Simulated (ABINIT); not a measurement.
# Phonon dispersion of TlBi₂

TlBi₂ (space group P6/mmm, No. 191), with a = 5.636 Å and c = 3.338 Å. The phonons were computed with PBEsol in ABINIT from force constants that density-functional perturbation theory gave on 2 × 2 × 4 wavevectors (a plane-wave cutoff of 789 eV and 6 × 6 × 8 k-points), at the computed lattice constants. The density of states is smoothed a little.

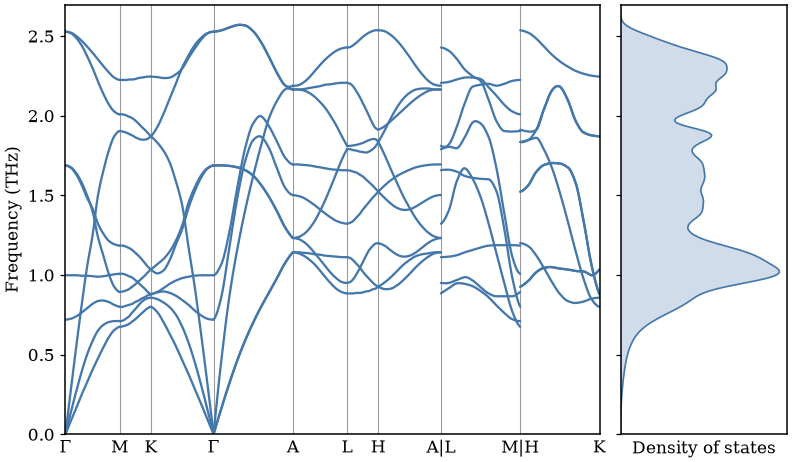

**What do the slopes of the acoustic branches at Γ tell?** Next to Γ, towards M, the slopes of the three acoustic branches are 0.8, 1.3 and 2.7 km/s; these are the speeds of sound in that direction.

**How many atoms does the primitive cell hold, judging by the number of branches?** Three: there are 9 branches, three for each atom.

**Which of the acoustic branches coincide along a line from Γ?** Along Γ–A, for example, the two lowest branches coincide: they are the transverse acoustic pair, which reaches 1.14 THz at A.

**What is the highest frequency on the path, in THz and in cm⁻¹?** 2.57 THz, which is 85.7 cm⁻¹.

Wall times in the study that this comes from, which may hold more runs than are used here (ABINIT, PBEsol, TlBi2, 3 atoms, k-mesh 6×6×8, cutoff 29 Ha), on shared hosts:

| run | q-mesh | hardware | wall time |
| --- | --- | --- | --- |
| single point | – | 16 MPI ranks of Arm Neoverse V2 | 18 s |
| phonons by linear response | 2×2×4 | 16 MPI ranks of Arm Neoverse V2 | 29 min |
| phonon dispersion | 2×2×4 | 1 thread of Arm Neoverse V2 | 0.5 s |

Each time is that of one step. Some steps read the files of earlier runs, which need not all be listed here.
